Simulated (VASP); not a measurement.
LiPb: single-point calculation

LiPb (R-3m, 2 atoms in the cell), computed with Kohn-Sham DFT of a periodic cell, PBE, VASP PAW PBE potentials, recommended, no spin polarisation (VASP 6.6.1).

The structure derives from an entry of the Crystallography Open Database. It belongs to a series of runs on one base structure; here: grid = ENCUT=550 k=10x10x10 ISMEAR=-1 SIGMA=0.2 PREC=Accurate EDIFF=1e-06 LREAL=False ADDGRID=False LASPH=True.

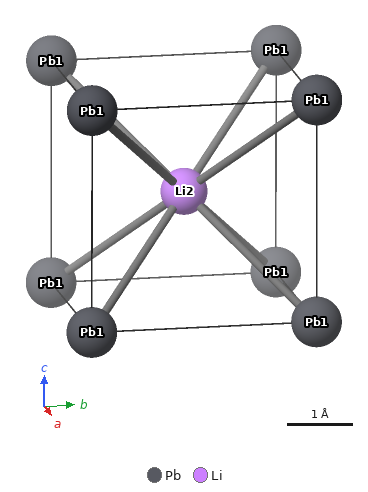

Figure 1. The input geometry (ball-and-stick view of the cell of the calculation, seen slightly off an axis; atoms are numbered from 1 in the order of the input).

INCAR
```
PREC = Accurate ; ENCUT = 550
EDIFF = 1E-6 ; ISMEAR = -1
SIGMA = 0.2 ; LREAL = F
LASPH = T ; NELM = 100
ALGO = Normal ; ISIF = 2
LWAVE = F ; LCHARG = F
GGA = PE ; NBANDS = 16
ADDGRID = F
```

KPOINTS
```
regular mesh
0
Gamma
  10 10 10
```

POSCAR
```
LiPb
1.0
    2.4935000000      1.4396228962      2.0626666667
   -2.4935000000      1.4396228962      2.0626666667
    0.0000000000     -2.8792457924      2.0626666667
Pb Li
1 1
Direct
    0.0000000000      0.0000000000      0.0000000000
    0.5000000000      0.5000000000      0.5000000000
```

Run on 1 thread of Intel Xeon @ 2.50GHz (Skylake/Cascade Lake), 64 GiB of memory available, shared host.

Launch command:
```bash
cat potpaw_PBE.64/Pb_d/POTCAR potpaw_PBE.64/Li_sv/POTCAR > POTCAR
mpirun -np 1 vasp_std > vasp.out
```

OSZICAR
```
N       E                     dE             d eps       ncg     rms          rms(c)
DAV:   1     0.132690526443E+03    0.13269E+03   -0.79807E+03  3728   0.119E+03
DAV:   2     0.297206648102E+01   -0.12972E+03   -0.12486E+03  4152   0.309E+02
DAV:   3    -0.589937825683E+01   -0.88714E+01   -0.87732E+01  6824   0.727E+01
DAV:   4    -0.611112072420E+01   -0.21174E+00   -0.21084E+00  4512   0.877E+00
DAV:   5    -0.611973832730E+01   -0.86176E-02   -0.86063E-02  5952   0.175E+00    0.113E+00
DAV:   6    -0.607724037880E+01    0.42498E-01   -0.53755E-02  4960   0.355E+00    0.539E-01
DAV:   7    -0.606763076859E+01    0.96096E-02   -0.19464E-02  5136   0.187E+00    0.158E-01
DAV:   8    -0.606687457074E+01    0.75620E-03   -0.13634E-03  5384   0.475E-01    0.157E-02
DAV:   9    -0.606688146440E+01   -0.68937E-05   -0.10591E-04  5432   0.975E-02    0.142E-02
DAV:  10    -0.606687700855E+01    0.44558E-05   -0.29843E-06  4840   0.149E-02    0.231E-03
DAV:  11    -0.606687797332E+01   -0.96477E-06   -0.61239E-07  3312   0.112E-02
   1 F= -.60668780E+01 E0= -.60228153E+01  d E =-.881254E-01
```

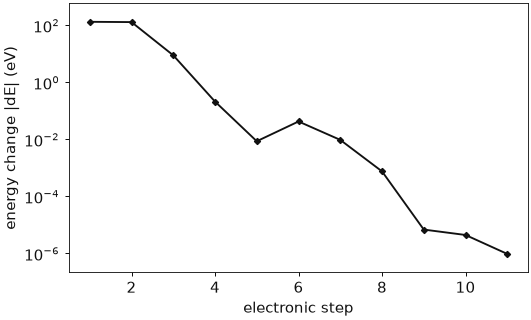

Figure 2. Convergence of the self-consistent field: energy change |dE| against the electronic step. It takes 11 electronic steps. The density is held fixed in the first few steps, and dE rises again when its update begins.

Parts of OUTCAR
```
PREC = Accurate
   ENCUT = 550
   EDIFF = 1E-6
   ISMEAR = -1
   LREAL = F
   LASPH = T
   NELM = 100
   ISIF = 2
   GGA = PE

 Found    116 irreducible k-points:

 Following reciprocal coordinates:
            Coordinates               Weight
  0.000000  0.000000  0.000000      1.000000
  0.100000  0.000000 -0.000000      6.000000
  0.200000  0.000000 -0.000000      6.000000
  0.300000  0.000000 -0.000000      6.000000
  0.400000  0.000000  0.000000      6.000000
  0.500000  0.000000 -0.000000      3.000000
   k-points           NKPTS =    116   k-points in BZ     NKDIM =    116   number of bands    NBANDS=     16
   number of dos      NEDOS =    301   number of ions     NIONS =      2
   total plane-waves  NPLWV =  21952
   dimension x,y,z NGX =    28 NGY =   28 NGZ =   28
   dimension x,y,z NGXF=    56 NGYF=   56 NGZF=   56
   ions per type =               1   1
   NGX,Y,Z   is equivalent  to a cutoff of  13.14, 13.14, 13.14 a.u.
   NGXF,Y,Z  is equivalent  to a cutoff of  26.29, 26.29, 26.29 a.u.
 SYSTEM =  unknown system
   PREC   = accura    normal or accurate (medium, high low for compatibility)
   ISTART =      0    job   : 0-new  1-cont  2-samecut
   ICHARG =      2    charge: 1-file 2-atom 10-const
   ISPIN  =      1    spin polarized calculation?
   LNONCOLLINEAR =      F non collinear calculations
   LSORBIT =      F    spin-orbit coupling
   LASPH  =      T    aspherical Exc in radial PAW
   ENCUT  =  550.0 eV  40.42 Ry    6.36 a.u.   6.77  6.77  6.77*2*pi/ulx,y,z
   NELM   =    100;   NELMIN=  2; NELMDL= -5     # of ELM steps
   EDIFF  = 0.1E-05   stopping-criterion for ELM
   LREAL  =      F    real-space projection
   EDIFFG = 0.1E-04   stopping-criterion for IOM
   NSW    =      0    number of steps for IOM
   IBRION =     -1    ionic relax: 0-MD 1-quasi-New 2-CG
   NFREE  =      0    steps in history (QN), initial steepest desc. (CG)
   ISIF   =      2    stress and relaxation
   ISYM   =      2    0-nonsym 1-usesym 2-fastsym
   POTIM  = 0.5000    time-step for ionic-motion
   TEBEG  =    0.0;   TEEND  =   0.0 temperature during run
   PSTRESS=    0.0 pullay stress
   NELECT =      17.0000    total number of electrons
   NUPDOWN=      -1.0000    fix difference up-down
   EMIN   =  10.00;   EMAX   =-10.00  energy-range for DOS
   EFERMI =   0.00;   METHOD = LEGACY
   ISMEAR =    -1;   SIGMA  =   0.20  broadening in eV -4-tet -1-fermi 0-gaus
   EFERMI_NEDOS =   21; number of points for ismear=-14 and -15
   IALGO  =     38    algorithm
   IMIX   =      4    mixing-type and parameters
     AMIX     =   0.40;   BMIX     =  1.00
     AMIX_MAG =   1.60;   BMIX_MAG =  1.00
  volume/ion in A,a.u.               =      22.21       149.90
  Fermi-wavevector in a.u.,A,eV,Ry     =   1.188534  2.246004 19.219773  1.412613
  Thomas-Fermi vector in A             =   2.324662
   LORBIT       =      0    0 simple, 1 ext, 2 COOP (PROOUT), +10 PAW based schemes
   GGA     = PE    functional components
   LHFCALC =     F    Hartree Fock is set to
   AEXX    =    0.0000 exact exchange contribution
   IVDW    =     0    specifies the selected vdW correction
   LEPSILON=     F    determine dielectric tensor
   LRPA    =     F    only Hartree local field effects (RPA)
 non-spin polarized calculation
  energy-cutoff  :      550.00
  volume of cell :       44.43
 maximum number of plane-waves:      1333
   NGX = 13   NGY = 13   NGZ = 13

 number of electron      17.0000014 magnetization

 Free energy of the ion-electron system (eV)
  ---------------------------------------------------
  ext. energy  EPLUGINS =         0.00000000
  ---------------------------------------------------
  free energy    TOTEN  =        -6.06687797 eV

  energy without entropy =       -5.97875255  energy(sigma->0) =       -6.02281526

 E-fermi :   5.5187     XC(G=0):  -9.4593     alpha+bet :-11.7279

 val. band max:        5.5059476251   @ k =  -0.2000   0.2000   0.1000
 cond. band min:       5.5239486283   @ k =   0.5000   0.3000   0.3000
 fundamental gap:      0.0180010032
 Fermi energy:         5.5186962202

 k-point     1 :       0.0000    0.0000    0.0000
  band No.  band energies     occupation
      1     -41.1891      2.00000
      2     -11.3538      2.00000
      3     -11.3538      2.00000
      4     -11.1133      2.00000
      5     -11.1133      2.00000
      6     -11.1118      2.00000
      7      -4.9533      2.00000
      8       7.7670      0.00003
      9       7.7670      0.00003
     10       7.8608      0.00002
     11      10.9273      0.00000
     12      11.9617      0.00000
     13      11.9617      0.00000
     14      18.0396      0.00000
     15      18.2739      0.00000
     16      18.2739      0.00000

 k-point     2 :       0.1000    0.0000   -0.0000
  band No.  band energies     occupation
      1     -41.1889      2.00000
      2     -11.3525      2.00000
      3     -11.3331      2.00000
      4     -11.1207      2.00000
      5     -11.1197      2.00000
      6     -11.1121      2.00000
      7      -4.8545      2.00000
      8       6.7157      0.00502
      9       7.9041      0.00001
     10       7.9672      0.00001
     11      11.1372      0.00000
     12      12.0473      0.00000
     13      13.0357      0.00000
     14      17.5318      0.00000
     15      17.6607      0.00000
     16      17.8592      0.00000

 k-point     3 :       0.2000    0.0000   -0.0000
  band No.  band energies     occupation
      1     -41.1886      2.00000
      2     -11.3489      2.00000
      3     -11.2792      2.00000
      4     -11.1399      2.00000
      5     -11.1387      2.00000
      6     -11.1105      2.00000
      7      -4.5668      2.00000
      8       4.9288      1.90047
      9       8.3046      0.00000
     10       8.3650      0.00000
     11      11.2398      0.00000
     12      12.3040      0.00000
     13      15.2408      0.00000
     14      16.2446      0.00000
     15      16.2497      0.00000
     16      17.0891      0.00000

 k-point     4 :       0.3000    0.0000   -0.0000
  band No.  band energies     occupation
      1     -41.1883      2.00000
      2     -11.3445      2.00000
      3     -11.2132      2.00000
      4     -11.1635      2.00000
      5     -11.1621      2.00000
      6     -11.1084      2.00000
      7      -4.1301      2.00000
      8       3.2790      1.99997
      9       8.9291      0.00000
     10       8.9864      0.00000
     11      11.3205      0.00000
     12      12.7290      0.00000
     13      14.7169      0.00000
     14      14.7447      0.00000
     15      15.8044      0.00000
     16      16.6953      0.00000

 k-point     5 :       0.4000    0.0000    0.0000
  band No.  band energies     occupation
      1     -41.1879      2.00000
      2     -11.3409      2.00000
      3     -11.1824      2.00000
      4     -11.1811      2.00000
      5     -11.1600      2.00000
      6     -11.1067      2.00000
      7      -3.6670      2.00000
      8       2.0515      2.00000
      9       9.6639      0.00000
     10       9.7171      0.00000
     11      11.3944      0.00000
     12      13.2943      0.00000
     13      13.4018      0.00000
     14      13.4489      0.00000
     15      15.2677      0.00000
     16      15.5184      0.00000

 k-point     6 :       0.5000    0.0000   -0.0000
  band No.  band energies     occupation
      1     -41.1878      2.00000
      2     -11.3395      2.00000
      3     -11.1896      2.00000
      4     -11.1882      2.00000
      5     -11.1400      2.00000
      6     -11.1061      2.00000
      7      -3.4453      2.00000
      8       1.5698      2.00000
      9      10.0906      0.00000
     10      10.1413      0.00000
     11      11.4247      0.00000
     12      12.7778      0.00000
     13      12.8343      0.00000
     14      13.7170      0.00000
     15      14.8903      0.00000
     16      15.0555      0.00000

 [... further k-points ...]

------------------------ aborting loop because EDIFF is reached ----------------------------------------

  FORCE on cell =-STRESS in cart. coord.  units (eV):
  Direction    XX          YY          ZZ          XY          YZ          ZX
  --------------------------------------------------------------------------------------
  -------------------------------------------------------------------------------------
  Total        0.2875027      0.2875027      0.1769289      0.0000000      0.0000000      0.0000000
  in kB       10.3684553     10.3684553      6.3807368      0.0000000      0.0000000      0.0000000
  external PRESSURE =       9.0392158 kB  Pullay stress =       0.0000000 kB

 VOLUME and BASIS-vectors are now :
 -----------------------------------------------------------------------------
  energy-cutoff  :      550.00
  volume of cell :       44.43
      direct lattice vectors                 reciprocal lattice vectors
     2.493500000  1.439622896  2.062666667     0.200521356  0.115771059  0.161603103
    -2.493500000  1.439622896  2.062666667    -0.200521356  0.115771059  0.161603103
     0.000000000 -2.879245792  2.062666667     0.000000000 -0.231542117  0.161603103

 POSITION                                       TOTAL-FORCE (eV/Angst)
 -----------------------------------------------------------------------------------
      0.00000      0.00000      0.00000         0.000000     -0.000000     -0.000000
      0.00000      0.00000      3.09400        -0.000000      0.000000      0.000000
 -----------------------------------------------------------------------------------
    total drift:                               -0.000000     -0.000000      0.000000

  FREE ENERGIE OF THE ION-ELECTRON SYSTEM (eV)
  ---------------------------------------------------
  free  energy   TOTEN  =        -6.0668779733 eV

  energy  without entropy=       -5.9787525481  energy(sigma->0) =       -6.02281526
```

CONTCAR
```
LiPb
   1.00000000000000
     2.4935000000000000    1.4396228961999999    2.0626666667000002
    -2.4935000000000000    1.4396228961999999    2.0626666667000002
     0.0000000000000000   -2.8792457923999999    2.0626666667000002
  Pb              Li
     1     1
Direct
     0.0000000000000000    0.0000000000000000    0.0000000000000000
     0.5000000000000000    0.5000000000000000    0.5000000000000000

  0.00000000E+00  0.00000000E+00  0.00000000E+00
  0.00000000E+00  0.00000000E+00  0.00000000E+00
```

Results in brief

```csv
quantity,value
outcome,converged
space group (tolerance 0.01 Å),R-3m (166)
electrons treated,17
free energy,−6.0669 eV
Fermi energy,5.519 eV
gap on the k-point mesh,none (metallic)
pressure,0.90 GPa
largest force (length of the vector),under 0.001 eV/Å
wall time,45 s
peak memory,0.22 GiB
```

Notes

Settings chosen away from the usual ones: grid = ENCUT=550 k=10x10x10 ISMEAR=-1 SIGMA=0.2 PREC=Accurate EDIFF=1e-06 LREAL=False ADDGRID=False LASPH=True. The settings depart from the standard set-up of this series, which can bear on the numbers. Spin–orbit coupling is left out, which matters for Pb.
